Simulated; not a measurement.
Single-point calculation, with input and output: ZnSe

System: ZnSe (F-43m, 2 atoms in the cell).
Method: DFT PBEsol, scalar-relativistic, plane waves, PAW, no spin polarisation.

The structure derives from a Materials Project entry. Figures and captions count atoms from 1; the log counts them from 0 in places.

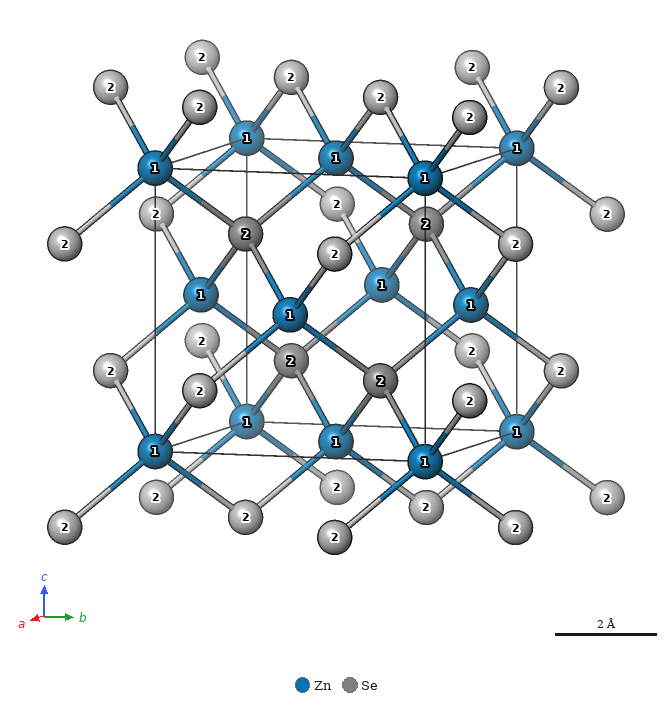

Figure 1. The structure (ball-and-stick view of the cell 4 times as large as that of the calculation, set on its symmetry axes, seen slightly off an axis; neighbours outside the cell are drawn fainter; atoms are numbered from 1 in the order of the input). An atom can appear more than once, as a periodic image.

The input:
```yaml
crystal:
  lattice:
    - [0.0, 2.8324425407, 2.8324425407]
    - [2.8324425407, 0.0, 2.8324425407]
    - [2.8324425407, 2.8324425407, 0.0]
  atoms:
    - { symbol: Zn, position: [0.0, 0.0, 0.0] }
    - { symbol: Se, position: [0.75, 0.75, 0.75] }
basis:
  ecutwfc: 420
kpoints:
  mp_grid: { grid: [6, 6, 6] }
hamiltonian:
  xc: pbesol
scf:
  occupations: { method: gaussian, width: 0.1 }
output:
  forces: true
  stress: true
  eigenvalues: true
```

Machine: 8 threads of Arm Neoverse V2, 24 GiB of memory available, shared host.

Launched with:
```bash
dft run input.yaml --threads 8 --pin off --max-ram 16384MiB --backend cpu --events-out ev --progress --plain --runs-dir out
```

Log:
```
Engine: dft, aarch64-unknown-linux-gnu
Pseudopotentials: kind: paw
Pseudopotential: Zn, paw, valence charge 12, recommended cutoff 420 eV (normal), Zn.paw
Pseudopotential: Se, paw, valence charge 16, recommended cutoff 420 eV (normal), Se.paw
Functional definition: PBEsol
  exchange = pbesol_x
  correlation = pbesol_c
Crystal: 2 atoms, lattice volume = 45.448 Å³
Basis set: ecut = 420 eV, 893 PW (Γ), exchange–correlation on 54×54×54 points (8 copies of the dense FFT grid, shifted against one another)
Bands: 18, of which v1, the nominal top of the filled ones, is band 14 counted from 1 (13 counted from 0)
Symmetry: 24 space group operations
Space group: F-43m (ITA 216), of the structure as read, at distance tolerance 3.6e-5 Å
k-points: 16 of 216 (time reversal used)
Non-local potential: Zn, projectors of the file, l = 0: 2, l = 1: 2, l = 2: 3, l = 3: 1
Non-local potential: Se, projectors of the file, l = 0: 2, l = 1: 2, l = 2: 3, l = 3: 1
PAW form: soft (Blöchl's): semilocal exchange-correlation on the pseudo side does not see the compensation charge
PAW frozen core: Zn, regenerated for the run's functional, and the local potential with it (the file was generated under x = pbe(κ = 0.804, μ = 0.2195149727645171), c = pbe(β = 0.06672455060314922))
PAW frozen core: Se, regenerated for the run's functional, and the local potential with it (the file was generated under x = pbe(κ = 0.804, μ = 0.2195149727645171), c = pbe(β = 0.06672455060314922))
PAW one-centre angular grid: Zn, 590 points (default); XC on 64 Gauss nodes
PAW one-centre angular grid: Se, 590 points (default); XC on 64 Gauss nodes
Initial density: superposition of atomic densities (neutral atoms: chi_scale 0, normalization atom), corrected by the library's trained network
Initial wavefunctions: pseudopotential atomic-orbital guess
Functional: x = pbesol(κ = 0.804, μ = 0.12345679012345678), c = pbesol(β = 0.046)
SCF iter   1: F=—  HF=-8706.448544 eV  |F-HF|=—  |Δ(HF+E_count)|=         —  Δρ=3.72e-3  dr2=6.13e-3  ethr=1.77e-3  ⟨swp⟩=5.2  Hψ=1433  notcnv=0
preconditioner: auto → none  [insulator: Δε(μ)=1.143 eV  Ē_g=11.820 eV  σ=0.100 eV  W_gap=1.00  n_scr=14 (ndim 8)  ℏωp=23.4 eV  f_vac=0.121  D(μ)=0.00/eV (n_scr^D=0)  ε∞_Penn≈4.9]
SCF iter   2: F=—  HF=-8706.446371 eV  |F-HF|=—  |Δ(HF+E_count)|=   2.17e-3  Δρ=9.62e-4  dr2=2.55e-4  ethr=2.19e-5  ⟨swp⟩=2.0  Hψ=551  notcnv=0
SCF iter   3: F=—  HF=-8706.446326 eV  |F-HF|=—  |Δ(HF+E_count)|=   4.50e-5  Δρ=7.64e-4  dr2=1.53e-4  ethr=9.09e-7  ⟨swp⟩=2.0  Hψ=416  notcnv=0
SCF iter   4: F=—  HF=-8706.446308 eV  |F-HF|=—  |Δ(HF+E_count)|=   1.74e-5  Δρ=2.62e-4  dr2=2.02e-5  ethr=5.46e-7  ⟨swp⟩=2.0  Hψ=377  notcnv=0
SCF iter   5: F=—  HF=-8706.446311 eV  |F-HF|=—  |Δ(HF+E_count)|=   2.60e-6  Δρ=6.38e-5  dr2=1.18e-6  ethr=7.22e-8  ⟨swp⟩=2.2  Hψ=358  notcnv=0
SCF iter   6: F=-8706.446311 eV  HF=-8706.446311 eV  |F-HF|=2.28e-8  |Δ(HF+E_count)|=   7.33e-7  Δρ=8.65e-6  dr2=2.35e-8  ethr=3.57e-10  ⟨swp⟩=3.1  Hψ=1158  notcnv=0
SCF 1 converged in 6 iterations: F = -8706.446311 eV  dr2 = 2.35e-8
  greatest PAW one-centre occupation: 1.000 electrons in one spin orbital (limit 2), on the Se atom at site 1 (counted from 0), in its partial waves of l = 2
SCF converged after 6 iterations
Free energy (F): -8706.446311 eV
Harris-Foulkes:  -8706.446311 eV  (|F-HF|=2.28e-8)
Internal energy: -8706.446311 eV  (E = F + TS)
E sigma→0 (E₀):  -8706.446311 eV
Fermi energy:    7.260729 eV
--- Per-component energies (eV) ---
  E_band       = -385.553712
  E_kinetic    = 250.039572
  E_local      = -4392.643130  (includes V_loc(G=0)·N_el)
  E_nonlocal   = 22.781839
  E_hartree    = 2031.705831
  E_xc         = -238.910471
  E_vxc        = -150.496161  (∫ρ·V_xc dr)
  E_paw        = -3658.977997  (= ΣΔE_a)
  E_vpaw       = -178.650353  (= ΣTr[D̂ρ^β])
  E_aug_tail   = -0.000893  (compensation charges beyond the density's cutoff)
  E_ewald      = -2722.246868
  E_core_change = 1.805805  (= ΣΔE_core)
  E_smearing   = -0.000000  (= −TS)
  E_closure    = 0.000000  (closes the sum)
  Σ components = -8706.446311   (vs F -8706.446311, Δ=0.00e0)
--- Forces (eV/Å), atoms counted from 1 ---
  atom   1  Zn    -0.00000000     0.00000000    -0.00000000
  atom   2  Se     0.00000000     0.00000000    -0.00000000
  max |Σ_I F_I| component: 1.90e-16 eV/Å
--- Stress (GPa, compression-positive) ---
       -1.023000      -0.000000       0.000000
        0.000000      -1.023000       0.000000
       -0.000000       0.000000      -1.023000
  P = ⅓ Tr σ = -1.0230 GPa (-10.230 kbar)
--- Band table (eV; the first three rows and the last of 16) ---
  k-point 0: bands = ["-40.2393", "-40.2393", "-40.2393", "-40.2348", "-40.2348", "-6.6261", "0.1058", "0.1058", "0.1058", "0.4783", "0.4783", "6.6705", "6.6705", "6.6705", "7.8417", "12.4125", "12.4125", "12.4125"]
  k-point 1: bands = ["-40.2393", "-40.2393", "-40.2393", "-40.2348", "-40.2348", "-6.4498", "0.1202", "0.1325", "0.1325", "0.4764", "0.4764", "4.7287", "6.4146", "6.4146", "9.1333", "12.4542", "12.8174", "12.8174"]
  k-point 2: bands = ["-40.2393", "-40.2392", "-40.2392", "-40.2348", "-40.2348", "-6.0535", "0.1774", "0.1774", "0.2709", "0.4846", "0.4846", "2.5682", "5.9827", "5.9827", "9.2584", "13.0834", "13.0834", "14.1182"]
  k-point 15: bands = ["-40.2394", "-40.2391", "-40.2390", "-40.2348", "-40.2347", "-5.5519", "0.1998", "0.3233", "0.3961", "0.4923", "0.7500", "1.9262", "4.0088", "4.0762", "11.0138", "11.4220", "14.8450", "15.1725"]
```

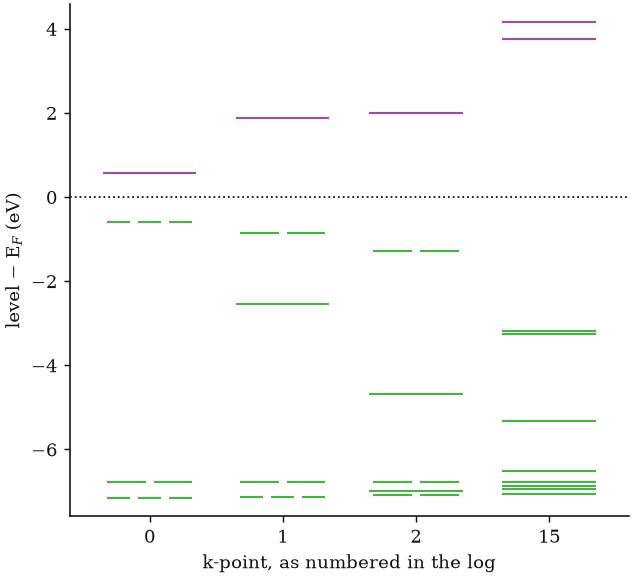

Figure 2. Kohn–Sham levels near the Fermi level (dotted) at the few k-points that the log prints; levels within 0.02 eV of each other stand side by side. Among these points the highest filled and lowest empty levels are 1.17 eV apart, which is the gap on the mesh.

Summary:

| quantity | value |
| --- | --- |
| outcome | converged |
| space group (tolerance 0.01 Å) | F-43m (216) |
| electrons treated | 28 |
| free energy | −8706.4463 eV |
| Fermi energy | 7.261 eV |
| gap on the k-point mesh | 1.17 eV |
| pressure | −1.02 GPa |
| largest force (length of the vector) | under 0.001 eV/Å |
| peak memory | 0.33 GiB |

Cost: the PBEsol single point behind this (2 atoms in its input) took 0.46 s of wall time on 8 threads of Arm Neoverse V1. The machine was shared, and the program was a development build.
